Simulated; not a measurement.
# Heat capacity of KBr from its phonons

KBr, cubic, space group Fm3̄m (No. 225), a = 6.706 Å. The phonons behind the curve were computed with PBE by linear response on a 4 × 4 × 4 mesh of wavevectors (a plane-wave cutoff of 420 eV and 8 × 8 × 8 k-points), at the computed lattice constants.

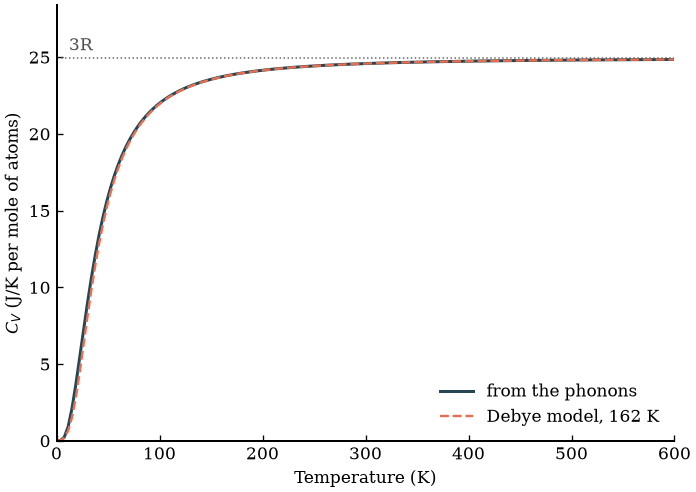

At 300 K the heat capacity is 24.6 J/K per mole of atoms, 99 % of the classical 3R = 24.9. It passes half of the classical value at 39 K. The highest phonon frequency is 151 cm⁻¹, which corresponds to 218 K: far below that temperature the stiffest modes are hardly excited. The dashed line is a Debye model with 162 K, taken from the second moment of the spectrum. It departs most near 22 K, where it is 1.0 J/K lower than the sum over the computed modes. The calculation is harmonic and at constant volume, so a measured heat capacity at constant pressure lies somewhat higher at high temperature.

The run (DFPT phonons, PBE, KBr, 2 atoms, k-mesh 8×8×8, cutoff 420 eV, q-mesh 4×4×4) took 87 s on 4 threads of Arm Neoverse V1, shared host.
